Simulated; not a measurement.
# LaF3 after a short run at 300 K: unfolded bands, part 2 of 3

How much of the parent's band structure survives atomic motion in LaF3 after a short run at 300 K? Spin–orbit coupling is left out of the bands unless a step names it.

DFT, LDA+U, plane-wave PAW, default files, scalar-relativistic.

So far. Step 2 (Dynamics at 300 K): Mean square displacement at the end: La 0.0078 Å², F 0.011 Å².

## (3) Effective bands

The supercell folds the bands of 4 small cells together. Projecting each state on the small cell's wave vectors undoes that and gives the initial-state part of what angle-resolved photoemission maps, without matrix elements.

input.yaml reads:

```yaml
crystal:
  lattice:
    - [1.8845, 1.8845, 3.288]
    - [-5.6535, 1.8845, 3.288]
    - [1.8845, -5.6535, 3.288]
  atoms:
    - { symbol: La, position: [0.009648633, 0.4926848545, 0.5075735466] }
    - { symbol: La, position: [-0.0379539231, 6.37766e-05, 0.0171358077] }
    - { symbol: La, position: [0.5024194079, 0.0021087779, 0.5068969495] }
    - { symbol: La, position: [0.5044323943, 0.5039409655, 0.0080165039] }
    - { symbol: F, position: [0.5038919521, 0.7689963655, 0.760056946] }
    - { symbol: F, position: [0.4997023538, 0.2506945475, 0.2623816908] }
    - { symbol: F, position: [0.007695298, 0.2486307947, 0.7454188674] }
    - { symbol: F, position: [-0.0206879372, 0.7534813342, 0.2625403747] }
    - { symbol: F, position: [0.5013955267, 0.6163264882, 0.3830139725] }
    - { symbol: F, position: [0.5015683362, 0.1371138048, 0.8765718792] }
    - { symbol: F, position: [0.0186215226, 0.1283102706, 0.3832531514] }
    - { symbol: F, position: [0.0172927581, 0.6163774507, 0.8789367688] }
    - { symbol: F, position: [0.5068001647, 0.3979182606, 0.6370712071] }
    - { symbol: F, position: [0.4857544163, 0.8790430903, 0.1325686725] }
    - { symbol: F, position: [0.0261166416, 0.8867066562, 0.6254395314] }
    - { symbol: F, position: [0.0106193098, 0.3797246079, 0.1182365627] }
kpoints:
  mp_grid: { grid: [6, 4, 4] }
scf:
  occupations: { method: fermi_dirac, width: 0.02 }
  n_extra_bands: 13
hamiltonian:
  xc: lda
  pseudopotentials: { kind: paw }
  hubbard: [{ species: La, l: f, u_eff: 6 }]
output:
  forces: true
  stress: true
  dos:
    projected: true
    de: 0.05
    e_range: [-30, 12]
    method: { smearing: { sigma: 0.1, scheme: gaussian } }
  eigenstates:
    kpoints:
      - [0.0, 0.0, 0.0]
      - [0.05, -0.05, -0.05]
      - [0.1, -0.1, -0.1]
      - [0.15, -0.15, -0.15]
      - [0.2, -0.2, -0.2]
      - [0.25, -0.25, -0.25]
      # [... 32 more points ...]
      - [-0.374093, 0.122279, -0.374093]
      - [-0.332124, -0.003628, -0.332124]
    e_range: [-7.0, 6.0]
    unfold: { supercell_matrix: [[1, 1, 1], [1, -1, -1], [-1, 1, -1]] }
```

Run with:

```console
dft run input.yaml --threads 4 --pin off --max-ram 12288MiB --backend cpu --events-out ev --progress --plain --runs-dir out
```

Numbers of over 12 decimals in the logs are rounded to 6 here.

The log of the run:

```text
[...]
Crystal: 16 atoms, lattice volume = 186.829 Å³
Basis set: ecut = 420 eV, 3647 PW (Γ)
Bands: 77, of which v1, the nominal top of the filled ones, is band 64 counted from 1 (63 counted from 0)
Symmetry: 1 space group operations
[...]
k-points: 52 of 96 (time reversal used)
[...]
SCF iter   1: F=—  HF=-33865.861647 eV  |F-HF|=—  |Δ(HF+E_count)|=         —  Δρ=1.24e-1  dr2=2.46e1  ethr=3.10e-3  ⟨swp⟩=6.7  Hψ=17086  notcnv=0
[...]
SCF iter  10: F=-33859.498473 eV  HF=-33859.498474 eV  |F-HF|=2.32e-8  |Δ(HF+E_count)|=   4.71e-8  Δρ=5.08e-6  dr2=3.26e-8  ethr=7.81e-11  ⟨swp⟩=31.0  Hψ=33930  notcnv=0
SCF 1 converged in 10 iterations: F = -33859.498473 eV  dr2 = 3.26e-8
[...]
NSCF: frozen V_eff on 40 k-points
SCF converged after 10 iterations
Free energy (F): -33859.498473 eV
[...]
Internal energy: -33859.498473 eV  (E = F + TS)
E sigma→0 (E₀):  -33859.498473 eV
Fermi energy:    11.496934 eV
[...]
--- Forces (eV/Å), atoms counted from 1 ---
  atom   1  La    -0.68841445     0.12308154     0.23093299
  atom   2  La     0.12500047     1.34354079     0.16836437
  atom   3  La     0.49650397    -0.63138884     0.49661230
  atom   4  La     0.06285110     0.14183982     0.03964535
  atom   5  F      0.29209293     0.08155813     0.30976448
  atom   6  F      0.26523295     0.30267095     0.14246910
  atom   7  F     -0.27266235     0.01738023     0.18512162
  atom   8  F     -0.15067405     0.28645558     0.04705219
  atom   9  F     -0.39212388     0.21614514     0.02677036
  atom  10  F      0.13013192    -0.32861295     0.18504470
  atom  11  F     -0.31991694     0.13286855    -0.68417438
  atom  12  F     -0.75766529    -0.10252120     0.04730757
  atom  13  F      0.54491610    -0.08969398    -0.33026299
  atom  14  F      0.04588785    -0.15064703    -0.17723570
  atom  15  F      0.25132796    -0.71619123    -0.57666664
  atom  16  F      0.36751402    -0.62647504    -0.11072525
  max |Σ_I F_I| component: 2.01e-5 eV/Å
--- Stress (GPa, compression-positive) ---
        2.701257       0.039005      -0.523922
        0.039005       2.635607       0.395464
       -0.523922       0.395464       1.917139
  P = ⅓ Tr σ = 2.4180 GPa (24.180 kbar)
--- Band table (eV; the first three rows and the last of 52) ---
  k-point 0: bands = [... 60 lower, 8.4692, 8.5116, 8.7730, 8.8775, 14.6440, 16.0794, 16.1638, 16.2048, ... 9 higher]
  k-point 1: bands = [... 60 lower, 8.4313, 8.4959, 8.7352, 8.8364, 14.9243, 16.1199, 16.1868, 16.2723, ... 9 higher]
  k-point 2: bands = [... 60 lower, 8.3736, 8.4968, 8.7180, 8.8167, 15.5101, 15.6971, 16.1229, 16.4429, ... 9 higher]
  k-point 51: bands = [... 60 lower, 8.3272, 8.4635, 8.6092, 8.8809, 14.0711, 15.2422, 16.1358, 16.2284, ... 9 higher]
Occupation matrices written to <dir>
```

Run time: 37 s. Hardware: 4 threads of AMD EPYC 9R14 (Zen 4), shared host; peak memory 1.8 GiB.

Numbers from this step:

* free energy: -33859.4985 eV
* Fermi energy: 11.50 eV
* pressure: 2.418 GPa
* gap on the k-mesh: 5.190 eV
* zero of energy: valence-band maximum
* share of occupied states in no projected shell: 0.0022 of the occupied states in the window

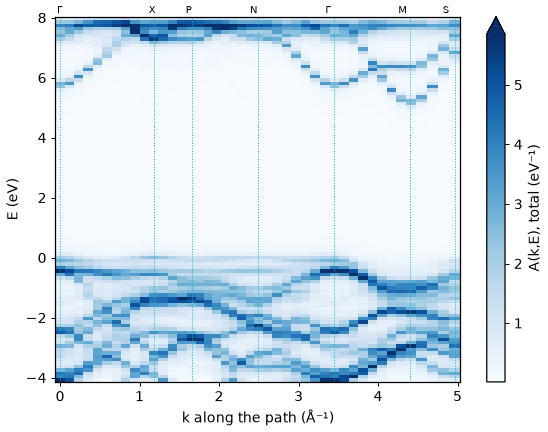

A(k,E), total over k along the path and E. Zero: valence-band maximum.

Peaks of A(k,E) at the labelled points: for each region the eleven nearest the zero at most, each over 6 % of that point's highest, and the highest may be left out; weight and spread sum the levels within three half widths or 0.3 eV, so near peaks share levels. Peaks of the spectral function, the first 40 of 65 rows:

```csv
point,weight on,E (eV),A (1/eV),weight near the peak,rms spread of levels (eV)
Γ,total,-4.06,7.271,2.854,0.126
Γ,total,-3.84,4.329,2.822,0.121
Γ,total,-3.26,1.595,1.068,0.148
Γ,total,-2.96,2.902,0.794,0.082
Γ,total,-2.44,5.928,1.726,0.057
Γ,total,-1.52,0.702,0.232,0.128
Γ,total,-1.16,0.487,0.179,0.145
Γ,total,-0.42,6.305,2.042,0.063
Γ,total,-0.1,2.856,1.381,0.154
Γ,total,5.76,3.787,0.954,0
Γ,total,7.44,3.243,1.33,0.131
X,total,-3.9,3.708,1.035,0.079
X,total,-3.44,3.668,1.916,0.15
X,total,-3.16,3.928,1.895,0.146
X,total,-2.48,3.63,1.035,0.072
X,total,-1.82,1.309,0.846,0.14
X,total,-1.48,4.348,2.345,0.126
X,total,-1.3,5.032,2.793,0.174
X,total,-1.06,2.629,1.702,0.136
X,total,-0.54,3.856,1.277,0.105
X,total,0,2.537,0.693,0.098
X,total,7.36,5.881,2.375,0.119
P,total,-3.62,0.472,0.188,0.154
P,total,-2.68,6.288,2.64,0.1
P,total,-1.98,0.933,0.172,0.057
P,total,-1.48,4.893,2.561,0.11
P,total,-1.36,5.565,2.646,0.118
P,total,-0.86,2.994,1.297,0.135
P,total,-0.46,2.215,0.825,0.134
P,total,-0.06,1.865,0.499,0.071
P,total,7.26,3.708,1.138,0.107
P,total,7.8,6.235,2.379,0.092
N,total,-3.66,3.379,1.035,0.104
N,total,-3.18,3.066,1.148,0.106
N,total,-2.3,6.373,1.919,0.072
N,total,-1.94,4.177,1.161,0.083
N,total,-1.52,3.439,1.496,0.122
N,total,-1.36,3.137,1.467,0.113
N,total,-1.04,2.321,0.736,0.124
N,total,-0.42,2.466,0.732,0.073
```

Edge weights, by row:

```csv
state (among the solved points),E (eV),k1,k2,k3,weight
valence top,0,0,0,0.5,0.588
valence top,0,0,0.5,0,0.343
valence top,0,0.5,0,0,0.039
valence top,0,0.5,0.5,0.5,0.03
conduction bottom,5.19,0.5,0.5,0.5,0.956
conduction bottom,5.19,0.5,0,0,0.019
conduction bottom,5.19,0,0.5,0,0.013
conduction bottom,5.19,0,0,0.5,0.013
```

The DOS has structure finer than the step of the table below, so its rows give means over 2 eV, whole bins alone (the curve runs from -23.3 to 7.44 eV). Peaks (eV: height): total -13.1: 31.6, -2.6: 21.5, -1.9: 18.9, -1.4: 20.6; F 2p -2.6: 19.2, -1.9: 17.7, -1.4: 19.4, -0.7: 18.3; La 5p -13.1: 29.2; La 5d -20.8: 1.32, -3.6: 2.30; La 6p -2.7: 0.795, -2.0: 0.408.

The DOS by E, zero at the valence-band maximum; means over each step; 7 of 8 lines; values in states/eV/cell:

```csv
E (eV),total,F 2p,La 5p,La 5d,La 6p,F 2s,La 6s
-22,3.18,0.0165,0.154,0.151,0,2.62,0.231
-20,8.75,0.0294,0.137,0.567,0,7.82,0.158
-18,0.0641,1.5e-4,3.4e-4,0.00145,0,0.0612,7.1e-4
-16,0,0,0,0,0,0,0
-14,6.27,0.368,5.76,0.0304,0,0.105,0.00319
-12,5.73,0.208,5.22,0.0159,0,0.272,0.00470
-10,0,0,0,0,0,0,0
-8,0,0,0,0,0,0,0
-6,0,0,0,0,0,0,0
-4,10.8,9.05,0,1.23,0.197,0.0671,0.181
-2,17.5,16.1,0,0.609,0.383,0.0578,0.100
0,7.69,7.41,0,0.122,0.0559,0.0161,0.0149
2,0,0,0,0,0,0,0
4,2.6e-4,0,0,2.3e-4,0,2.2e-5,0
6,2.00,0.114,0,1.56,0.00646,0.0806,0.00931
```

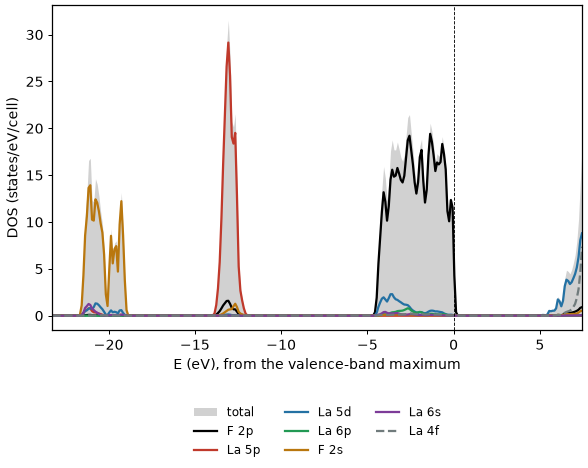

DOS, plotted against E.

This run's widths, added to any smearing of the DOS itself: Gaussian 0.35 eV, Lorentzian 0.2 eV. Intensity against binding energy, zero at the valence-band maximum; values in % of the maximum within 13 eV:

```csv
binding energy (eV),21.2 eV,40.8 eV,60 eV,1486.7 eV,5414.7 eV
0.0,37.5,39.7,39.8,2.91,0.435
2.5,97.8,98.7,98.8,9.05,1.80
5.0,4.24,3.94,3.88,0.513,0.169
7.5,0.541,0.582,0.555,0.190,0.138
10.0,0.226,0.418,0.332,0.461,0.426
12.5,-,21.8,11.4,48.4,47.7
15.0,-,0.570,0.373,1.10,1.03
17.5,-,0.254,0.312,0.669,0.388
20.0,-,5.83,10.8,24.3,10.4
22.5,-,0.304,0.492,1.09,0.509
```

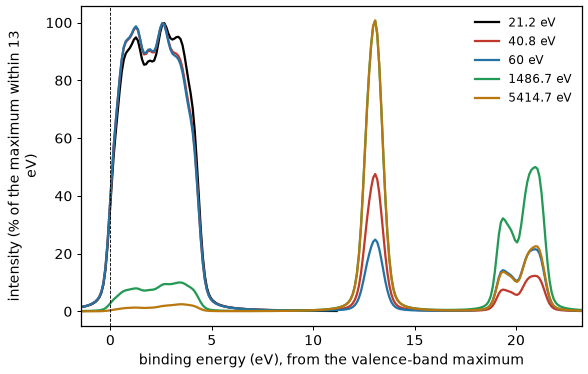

Intensity, plotted against binding energy.

Maxima picked by a test of local sharpness, so broad peaks and shoulders can be missing; peaks within 0.45 eV of a curve's cut are left out. Valence peaks, by row:

```csv
photon energy (eV),binding energy (eV),height (% of the maximum within 13 eV),main shell,its share (%)
21.2,3.334,95.14,F 2p,83.47
21.2,2.634,100,F 2p,90.61
21.2,1.934,86.91,F 2p,95.44
21.2,1.234,94.89,F 2p,95.26
40.8,20.93,12.35,F 2s,76.89
40.8,19.38,7.582,F 2s,84.82
40.8,13.03,47.63,La 5p,85
40.8,2.584,100,F 2p,97.52
40.8,1.934,90.41,F 2p,98.41
40.8,1.284,98.42,F 2p,98.55
60,20.98,21.56,F 2s,93.06
60,19.38,14.31,F 2s,95.03
60,13.08,24.89,La 5p,68.82
60,2.584,100,F 2p,97.91
60,1.934,90.88,F 2p,98.3
60,1.284,98.77,F 2p,98.59
1487,20.98,50.03,F 2s,91.34
1487,19.38,32.26,F 2s,96.02
1487,13.03,101,La 5p,96.89
1487,3.434,10.06,F 2p,54.77
1487,1.284,8.002,F 2p,79.74
5415,20.98,22.64,F 2s,84.79
5415,19.38,13.77,F 2s,94.51
5415,13.03,101.1,La 5p,98.83
```

The intensity has structure finer than the step of the table below, so its rows give means over 2 eV, whole bins alone (the curve runs from -23.3 to 1.44 eV). Peaks (eV: height): F K -2.6: 99.8, -1.3: 99.1; F K, E along x -1.4: 124; F K, E along y -1.3: 125; F K, E along z -2.7: 125, -0.3: 122.

Shapes are the site's partial DOS without matrix elements, which overweights lines from ligand s bands. Table of intensity by emission energy less the core level's binding energy, zero at the valence-band maximum; means over each step; values in % of the unpolarised maximum:

```csv
emission energy less the core level's binding energy (eV),F K,"F K, E along x","F K, E along y","F K, E along z"
-22,0.129,0.129,0.131,0.126
-20,0.213,0.206,0.195,0.238
-18,0.0724,0.0695,0.0693,0.0784
-16,0.103,0.0997,0.101,0.107
-14,2.10,1.84,1.93,2.53
-12,1.47,1.56,1.64,1.21
-10,0.257,0.256,0.258,0.258
-8,0.458,0.455,0.455,0.465
-6,1.50,1.47,1.47,1.57
-4,53.0,51.3,50.7,57.2
-2,92.5,101,103,73.6
0,43.9,37.8,35.4,58.7
```

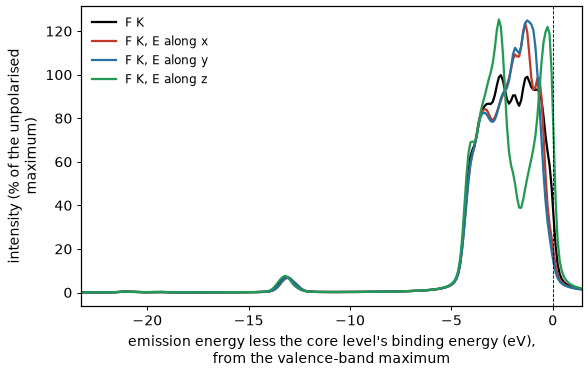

Intensity, plotted against emission energy less the core level's binding energy.

Sums over each group's atoms; left-over states aren't shared out by site. Site centres, by row:

```csv
group,element,shell,occupied states,centre of occupied part (eV),centre up to the window's top (eV)
La,La,6s,1.388,-13.21,-12.66
La,La,5p,22.55,-13.21,-13.21
La,La,6p,1.272,-2.5,-2.304
La,La,5d,5.465,-7.812,0.09206
La,La,4f,0.6367,-4.557,4.549
F,F,2s,22.05,-19.89,-19.48
F,F,2p,66.35,-2.334,-2.256
```

Broadened DOS, unweighted empty DOS against E, zero at the valence-band maximum; read off at these points:

```csv
E (eV),"broadened DOS, unweighted empty DOS (states/eV/cell)"
4.5,4.1e-4
5.0,0.0372
5.5,0.380
6.0,1.36
6.5,3.71
```

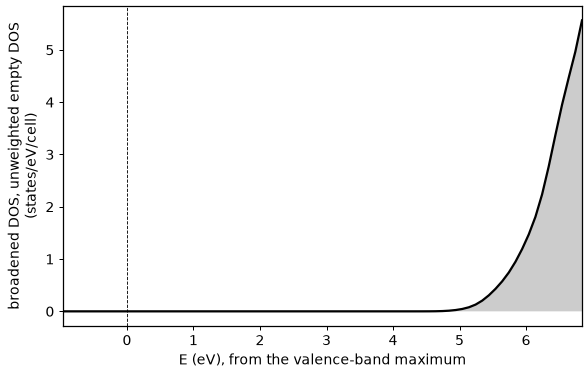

Broadened DOS, unweighted empty DOS, plotted against E.

The spectra weight each projected shell by its atomic cross section (Dirac–Hartree–Slater) and angular factor, for unpolarised light with the analyser at 54.7° from the beam. Broadening, on top of any smearing of the DOS itself: a Gaussian of 0.35 eV and a Lorentzian of 0.2 eV plus 0 times the binding energy (full widths), Fermi edge at 77 K. Curves are cut 10 eV under the photon energy, above any shell that the free atom's threshold puts out of reach, or at the lower edge of the window: 11.2 eV at 21.2 eV, 23.3 eV at 40.8 eV, 23.3 eV at 60 eV, 23.3 eV at 1486.7 eV and 23.3 eV at 5414.7 eV. Dipole terms alone, which is rough above 3 keV; no background, satellites or final-state effects.

Share of each shell in the spectrum's area (%), by photon energy:

```csv
shell,21.2 eV,40.8 eV,60 eV,1486.7 eV,5414.7 eV
La 5p,0.0,9.6,4.1,44.5,69.4
La 5d,9.3,2.0,0.7,4.5,2.6
F 2s,0.0,4.3,9.1,39.4,25.2
F 2p,90.5,83.5,85.0,10.5,1.9
```

Cross sections used, in Mb an electron:

```csv
shell,21.2 eV,40.8 eV,60 eV,1486.7 eV,5414.7 eV
La 5p,-,0.55,0.15,0.0016,1.1e-4
La 5d,3.4,0.48,0.10,6.5e-4,1.6e-5
F 2s,-,0.25,0.35,0.0014,4.0e-5
F 2p,2.0,1.6,1.1,1.3e-4,1.0e-6
```

[end of part 2 of 3]

[Logs are printed without paths, hosts, clocks, repeated set-up lines and the standing remarks that a program may print on its own settings, such as how far it seeks lower states.]

[Hosts, paths, dates, database ids (printed as entryN), source tags and the programs' standing remarks are cut or masked in the printed files.]

[Maps of the electrostatic potential energy from the program leave out the sawtooth potential of an applied field or a dipole correction, so their vacuum need not be flat; work functions include it.]
